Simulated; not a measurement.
# Lattice vibrations of ZnS along high-symmetry lines

ZnS (space group F4̄3m, No. 216); a = 5.297 Å. The phonons were computed with LDA by density-functional perturbation theory on 4 × 4 × 4 wavevectors, at the computed lattice constants. Acoustic and optical branches have colours of their own.

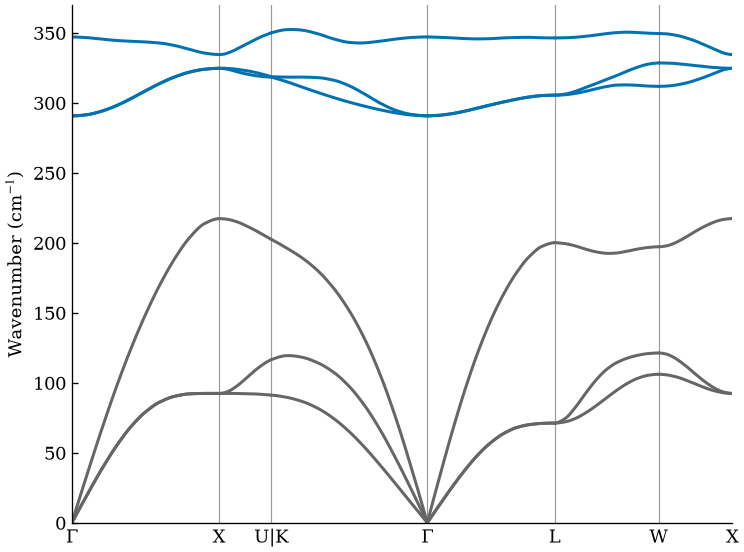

With two atoms in the primitive cell there are six branches, three of them acoustic. The highest frequency on these lines is 352 cm⁻¹, between K and Γ, about 10 % of the way from K. A gap from 217 to 291 cm⁻¹ parts the acoustic from the optical branches on these lines. The zero-point energy comes to 41.2 meV per atom. The LO–TO splitting is included. It puts the highest mode at Γ, approached from X, at 347 cm⁻¹; without it all modes there would lie at 291 cm⁻¹ or below.

| point | frequencies (cm⁻¹) |
| --- | --- |
| Γ | 0.0 (3×), 291 (2×), 347 |
| X | 92.4 (2×), 217, 325 (2×), 334 |
| U, K | 91.2, 116, 202, 318, 319, 350 |
| L | 71.2 (2×), 200, 306 (2×), 346 |
| W | 106, 121, 197, 312, 328, 350 |

Measured cost: 2 min on 8 threads of Arm Neoverse V1, shared host (DFPT phonons, LDA, ZnS, 2 atoms, k-mesh 12×12×12, cutoff 420 eV, q-mesh 4×4×4).
